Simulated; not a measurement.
# GeH4Se4: a spread of methods and bases

How do the results and run time of GeH4Se4 respond when the settings are drawn wide?

The runs use an electronic-structure code, Gaussian basis; the settings change from run to run.

## 1. The molecule

The structure was relaxed beforehand with PBE0-D4 in a triple-zeta def2 set.

SMILES `[SeH][Ge]([SeH])([SeH])[SeH]`, 9 atoms, charge 0, spin multiplicity 1.

Atoms are counted from 1 here; the program's logs count them from 0.

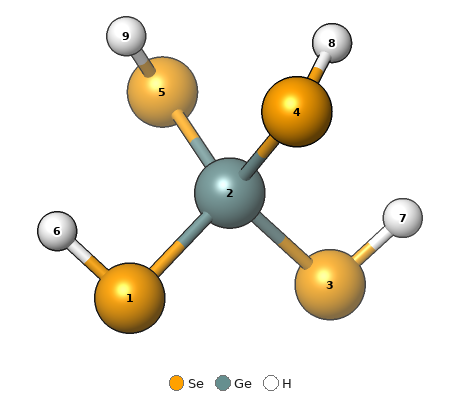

The geometry (selenium orange, germanium teal, hydrogen white); atoms are numbered from 1 in the order of the file.

## 2. revPBE/aug-pcseg-2

Set apart from the defaults: a point charge of -1.00 e beside it.

in.yaml

```yaml
crystal:
  periodic: [false, false, false]
  atoms:
    - {symbol: Se, position_ang: [-0.372086, 1.404786, -2.161300]}
    - {symbol: Ge, position_ang: [0.227002, 0.100678, -0.296005]}
    - {symbol: Se, position_ang: [2.493553, -0.387052, -0.701754]}
    - {symbol: Se, position_ang: [-1.180674, -1.787644, -0.250057]}
    - {symbol: Se, position_ang: [0.091000, 1.231319, 1.766288]}
    - {symbol: H, position_ang: [-1.440035, 2.079324, -1.411392]}
    - {symbol: H, position_ang: [2.420083, -1.626152, 0.083723]}
    - {symbol: H, position_ang: [-0.782101, -2.121195, 1.125592]}
    - {symbol: H, position_ang: [-1.368241, 1.059636, 1.827905]}
basis:
  gaussian: {orbitals: aug-pcseg-2, point_charges: [{charge: -1.00, position_ang: [5.227, -0.591, -0.039]}]}
hamiltonian: {xc: {name: revPBE}}
```

The run is started by

```bash
$ dft run in.yaml --threads 2 --pin off --events-out ev --progress --plain --max-ram 32768MiB --backend cuda --devices 0, --max-vram 18GiB
```

The log of the run:

```text
Functional definition: revPBE
  name "revPBE"
  cite "Zhang & Yang, Phys. Rev. Lett. 80, 890 (1998) doi:10.1103/PhysRevLett.80.890"
  cite "Perdew, Burke & Ernzerhof, Phys. Rev. Lett. 77, 3865 (1996) doi:10.1103/PhysRevLett.77.3865"
  parameter kappa = 1.245
  parameter beta = 0.06672455060314922
  exchange = pbe_x(kappa = kappa, mu = beta*pi^2/3)
  correlation = pbe_c(beta = beta)
2421 factors; their error is unknown
mean field evaluation 1: about -317963.6778 eV, gradient 3.5e1 eV
mean field evaluation 2: about -317960.7262 eV, gradient 4.4e1 eV
mean field evaluation 4: about -317966.6504 eV, gradient 4.2e0 eV
mean field evaluation 8: about -317966.5966 eV, gradient 2.4e-1 eV
mean field evaluation 16: about -317966.5967 eV, gradient 7.5e-5 eV
mean field -317966.59671655 eV, -11685.0569038331 hartree, gradient 7.5e-5 eV, S^2 0.000000; 0 other end points of the search recorded, 0 dependent functions left out
reference -317966.59682410 eV, -11685.0569077854 hartree; 86, 86 occupied and 301, 301 virtual orbitals, 2421 factors
Total energy: -317966.59682410 eV, -11685.0569077854 hartree
```

Run time: 11 s. Hardware: 1 × H100 (card shared with other runs) with 2 threads of AMD EPYC 7R13, shared host; peak host memory 0.91 GiB.

## 3. revPBE/def2-mTZVPP

Options: D3(BJ) with three-body dispersion.

Changes to in.yaml since step 2:

```diff
@@ -13,3 +13,3 @@
 basis:
-  gaussian: {orbitals: aug-pcseg-2, point_charges: [{charge: -1.00, position_ang: [5.227, -0.591, -0.039]}]}
-hamiltonian: {xc: {name: revPBE}}
+  gaussian: {orbitals: def2-mTZVPP}
+hamiltonian: {xc: {name: revPBE}, dispersion: d3bjatm}
```

The run is started by

```bash
$ dft run in.yaml --threads 2 --pin off --events-out ev --progress --plain --max-ram 32768MiB --backend cpu
```

The log of the run:

```text
Functional definition: revPBE
  name "revPBE"
  cite "Zhang & Yang, Phys. Rev. Lett. 80, 890 (1998) doi:10.1103/PhysRevLett.80.890"
  cite "Perdew, Burke & Ernzerhof, Phys. Rev. Lett. 77, 3865 (1996) doi:10.1103/PhysRevLett.77.3865"
  parameter kappa = 1.245
  parameter beta = 0.06672455060314922
  exchange = pbe_x(kappa = kappa, mu = beta*pi^2/3)
  correlation = pbe_c(beta = beta)
2055 factors; their error is unknown
mean field evaluation 1: about -317957.6684 eV, gradient 3.1e1 eV
mean field evaluation 2: about -317957.3523 eV, gradient 3.7e1 eV
mean field evaluation 4: about -317958.9256 eV, gradient 2.7e0 eV
mean field evaluation 8: about -317958.9436 eV, gradient 1.3e-1 eV
mean field evaluation 16: about -317958.8217 eV, gradient 9.8e-5 eV
mean field -317958.82171524 eV, -11684.7711778048 hartree, gradient 2.0e-5 eV, S^2 0.000000; 0 other end points of the search recorded, 0 dependent functions left out
reference -317958.82176805 eV, -11684.7711797459 hartree; 86, 86 occupied and 114, 114 virtual orbitals, 2055 factors
Total energy: -317959.69116096 eV, -11684.8031293459 hartree
```

It took 4.1 s on 2 threads of AMD EPYC 7R13, shared host; peak memory 0.38 GiB.

## 4. B2GP-PLYP/pcseg-2

Set apart from the defaults: unrestricted orbitals, atoms shaken by 0.08 Å, a grid of angular degree 23, high accuracy.

in.yaml

```yaml
crystal:
  periodic: [false, false, false]
  atoms:
    - {symbol: Se, position_ang: [-0.407246, 1.255537, -2.133519]}
    - {symbol: Ge, position_ang: [0.303566, 0.118154, -0.263177]}
    - {symbol: Se, position_ang: [2.497404, -0.455746, -0.724388]}
    - {symbol: Se, position_ang: [-1.048449, -1.881455, -0.300088]}
    - {symbol: Se, position_ang: [0.059982, 1.285108, 1.671542]}
    - {symbol: H, position_ang: [-1.357564, 2.176591, -1.214307]}
    - {symbol: H, position_ang: [2.430636, -1.586688, 0.166433]}
    - {symbol: H, position_ang: [-0.783133, -2.122709, 1.227315]}
    - {symbol: H, position_ang: [-1.356961, 1.145227, 1.814926]}
basis:
  gaussian: {orbitals: pcseg-2, final_grid: {core_spheres: 8, valence_spheres: 7, degree: 23}}
magnetization: {spin_polarized: true, initial_magnetization: 0}
hamiltonian: {xc: {name: B2GP-PLYP}}
accuracy: high
output: {forces: true}
```

The run is started by

```bash
$ dft run in.yaml --threads 2 --pin off --events-out ev --progress --plain --max-ram 32768MiB --backend cuda --devices 0, --max-vram 18GiB
```

The log of the run:

```text
Functional definition: B2GP-PLYP
  name "B2GP-PLYP"
  cite "Karton, Tarnopolsky, Lamère, Schatz & Martin, J. Phys. Chem. A 112, 12868 (2008) doi:10.1021/jp801805p"
  cite "Becke, Phys. Rev. A 38, 3098 (1988) doi:10.1103/PhysRevA.38.3098"
  cite "Lee, Yang & Parr, Phys. Rev. B 37, 785 (1988) doi:10.1103/PhysRevB.37.785"
  parameter a = 0.65
  parameter c = 0.36
  exchange = (1 - a)*b88_x + a*exact_x
  correlation = (1 - c)*lyp_c + c*(mp2_os + mp2_ss)
4467 factors; integrals over basis functions are off by at most 8.9e-8 eV
mean field evaluation 1: about -317902.2922 eV, gradient 1.2e1 eV
mean field evaluation 2: about -317902.6253 eV, gradient 1.3e1 eV
mean field evaluation 4: about -317903.7837 eV, gradient 1.8e0 eV
mean field evaluation 8: about -317903.8110 eV, gradient 2.6e-1 eV
mean field evaluation 16: about -317903.8114 eV, gradient 2.8e-4 eV
mean field -317903.81144193 eV, -11682.7495875482 hartree, gradient 4.7e-8 eV, S^2 0.000000; 0 other end points of the search recorded, 0 dependent functions left out
45 core orbitals not correlated: weight in the atoms' cores, before any rotation towards them, 1.000 or more for the frozen orbitals, at most 0.000 for the correlated occupied ones
reference -317903.81146334 eV, -11682.7495883349 hartree; 41, 41 occupied and 185, 185 virtual orbitals, 4467 factors
second order -33.86880932 eV of doubles, -0.00000000 eV of singles
the calculation of the forces begins
Total energy: -317916.00423470 eV, -11683.1976644177 hartree
Atom 0 at    -0.407246     1.255537    -2.133519 Å, force    -1.538212     1.906501     0.696857 eV/Å
Atom 1 at     0.303566     0.118154    -0.263177 Å, force    -0.764990    -1.426324    -0.569035 eV/Å
Atom 2 at     2.497404    -0.455746    -0.724388 Å, force     0.548516     0.417778    -0.242698 eV/Å
Atom 3 at    -1.048449    -1.881455    -0.300088 Å, force     0.517179     0.133219     2.052743 eV/Å
Atom 4 at     0.059982     1.285108     1.671542 Å, force     0.918913     0.736261     1.135310 eV/Å
Atom 5 at    -1.357564     2.176591    -1.214307 Å, force     1.375131    -1.346385    -1.421091 eV/Å
Atom 6 at     2.430636    -1.586688     0.166433 Å, force     0.003253    -0.394391     0.280593 eV/Å
Atom 7 at    -0.783133    -2.122709     1.227315 Å, force    -0.317357     0.180771    -1.789242 eV/Å
Atom 8 at    -1.356961     1.145227     1.814926 Å, force    -0.742433    -0.207429    -0.143438 eV/Å
Dipole moment:    -0.108838     0.042065     0.293447 e Å
```

Wall time 41 s (1 × H100 (card shared with other runs) with 2 threads of AMD EPYC 7R13, shared host); peak host memory 4.5 GiB.

Largest force 2.547 eV/Å, dipole 1.52 D, ⟨S²⟩ 0.000.

## 5. revPBE0/6-31G*

This run has D3(BJ) dispersion.

in.yaml

```yaml
crystal:
  periodic: [false, false, false]
  atoms:
    - {symbol: Se, position_ang: [-0.372086, 1.404786, -2.161300]}
    - {symbol: Ge, position_ang: [0.227002, 0.100678, -0.296005]}
    - {symbol: Se, position_ang: [2.493553, -0.387052, -0.701754]}
    - {symbol: Se, position_ang: [-1.180674, -1.787644, -0.250057]}
    - {symbol: Se, position_ang: [0.091000, 1.231319, 1.766288]}
    - {symbol: H, position_ang: [-1.440035, 2.079324, -1.411392]}
    - {symbol: H, position_ang: [2.420083, -1.626152, 0.083723]}
    - {symbol: H, position_ang: [-0.782101, -2.121195, 1.125592]}
    - {symbol: H, position_ang: [-1.368241, 1.059636, 1.827905]}
basis:
  gaussian: {orbitals: "6-31G*"}
hamiltonian: {xc: {name: revPBE0}, dispersion: d3bj}
```

The run is started by

```bash
$ dft run in.yaml --threads 2 --pin off --events-out ev --progress --plain --max-ram 32768MiB --backend cpu
```

The log of the run:

```text
Functional definition: revPBE0
  name "revPBE0"
  cite "Zhang & Yang, Phys. Rev. Lett. 80, 890 (1998) doi:10.1103/PhysRevLett.80.890"
  cite "Adamo & Barone, J. Chem. Phys. 110, 6158 (1999) doi:10.1063/1.478522"
  cite "Perdew, Burke & Ernzerhof, Phys. Rev. Lett. 77, 3865 (1996) doi:10.1103/PhysRevLett.77.3865"
  parameter a = 0.25
  parameter kappa = 1.245
  parameter beta = 0.06672455060314922
  exchange = (1 - a)*pbe_x(kappa = kappa, mu = beta*pi^2/3) + a*exact_x
  correlation = pbe_c(beta = beta)
1761 factors; integrals over basis functions are off by at most 6.8e-4 eV
mean field evaluation 1: about -317923.2765 eV, gradient 1.8e1 eV
mean field evaluation 2: about -317923.3079 eV, gradient 2.1e1 eV
mean field evaluation 4: about -317924.0370 eV, gradient 1.1e0 eV
mean field evaluation 8: about -317924.0460 eV, gradient 4.7e-2 eV
mean field -317924.04603146 eV, -11683.4931949980 hartree, gradient 4.7e-5 eV, S^2 0.000000; 0 other end points of the search recorded, 0 dependent functions left out
reference -317924.04607012 eV, -11683.4931964188 hartree; 86, 86 occupied and 97, 97 virtual orbitals, 1761 factors
Total energy: -317924.85877370 eV, -11683.5230627245 hartree
```

Run time: 8.5 s. Hardware: 2 threads of AMD EPYC 7R13, shared host; peak memory 0.78 GiB.

## 6. B97/aug-pcseg-2

This run has coordinates scaled by 1.05, density fitting with cc-pVTZ-jkfit, high accuracy.

in.yaml

```yaml
crystal:
  periodic: [false, false, false]
  atoms:
    - {symbol: Se, position_ang: [-0.390691, 1.475025, -2.269365]}
    - {symbol: Ge, position_ang: [0.238352, 0.105712, -0.310805]}
    - {symbol: Se, position_ang: [2.618230, -0.406404, -0.736842]}
    - {symbol: Se, position_ang: [-1.239708, -1.877026, -0.262559]}
    - {symbol: Se, position_ang: [0.095550, 1.292885, 1.854602]}
    - {symbol: H, position_ang: [-1.512037, 2.183291, -1.481962]}
    - {symbol: H, position_ang: [2.541087, -1.707459, 0.087909]}
    - {symbol: H, position_ang: [-0.821206, -2.227255, 1.181871]}
    - {symbol: H, position_ang: [-1.436653, 1.112618, 1.919300]}
basis:
  gaussian: {orbitals: aug-pcseg-2, fitting: {mean_field: cc-pVTZ-jkfit}}
hamiltonian: {xc: {name: B97}}
accuracy: high
output: {forces: true}
```

The run is started by

```bash
$ dft run in.yaml --threads 2 --pin off --events-out ev --progress --plain --max-ram 32768MiB --backend cuda --devices 0, --max-vram 18GiB
```

The log of the run:

```text
Functional definition: B97
  name "B97"
  cite "Becke, J. Chem. Phys. 107, 8554 (1997) doi:10.1063/1.475007"
  parameter cx = 0.1943
  parameter cx0 = 0.8094
  parameter cx1 = 0.5073
  parameter cx2 = 0.7481
  parameter css0 = 0.1737
  parameter css1 = 2.3487
  parameter css2 = -2.4868
  parameter cos0 = 0.9454
  parameter cos1 = 0.7471
  parameter cos2 = -4.5961
  exchange = spin_sum(e_x_unif_s*poly(b97_u_x, cx0, cx1, cx2)) + cx*exact_x
  correlation = spin_sum(e_c_pw_same_spin*poly(b97_u_same, css0, css1, css2))
      + integral(e_c_pw_opposite_spin*poly(b97_u_opposite, cos0, cos1, cos2))
1155 factors; integrals over basis functions are off by at most 8.2e-1 eV
mean field evaluation 1: about -317974.9353 eV, gradient 2.1e1 eV
mean field evaluation 2: about -317975.0734 eV, gradient 2.1e1 eV
mean field evaluation 4: about -317975.8373 eV, gradient 1.9e0 eV
mean field evaluation 8: about -317975.8524 eV, gradient 9.3e-2 eV
mean field evaluation 16: about -317975.8525 eV, gradient 7.9e-6 eV
mean field -317975.85246526 eV, -11685.3970463245 hartree, gradient 5.5e-8 eV, S^2 0.000000; 0 other end points of the search recorded, 0 dependent functions left out
the calculation of the forces begins
reference -317975.85247100 eV, -11685.3970465352 hartree; 86, 86 occupied and 301, 301 virtual orbitals, 1155 factors
Total energy: -317975.85247100 eV, -11685.3970465352 hartree
Atom 0 at    -0.390691     1.475025    -2.269365 Å, force    -0.687043     0.107208     1.289405 eV/Å
Atom 1 at     0.238352     0.105712    -0.310805 Å, force     0.025866     0.011475    -0.028758 eV/Å
Atom 2 at     2.618230    -0.406404    -0.736842 Å, force    -0.862032    -0.871158     0.803008 eV/Å
Atom 3 at    -1.239708    -1.877026    -0.262559 Å, force     0.816612     0.362398     1.130246 eV/Å
Atom 4 at     0.095550     1.292885     1.854602 Å, force    -1.174259    -0.524265    -0.656246 eV/Å
Atom 5 at    -1.512037     2.183291    -1.481962 Å, force     0.917064    -0.590204    -0.619735 eV/Å
Atom 6 at     2.541087    -1.707459     0.087909 Å, force     0.038280     1.063003    -0.665007 eV/Å
Atom 7 at    -0.821206    -2.227255     1.181871 Å, force    -0.321643     0.308194    -1.175170 eV/Å
Atom 8 at    -1.436653     1.112618     1.919300 Å, force     1.247155     0.133348    -0.077744 eV/Å
Dipole moment:    -0.145690    -0.070738     0.195897 e Å
```

Wall time 11 s (1 × H100 (card shared with other runs) with 2 threads of AMD EPYC 7R13, shared host); peak host memory 1.3 GiB.

Largest force 1.465 eV/Å, dipole 1.22 D.

[end of part 1 of 2]
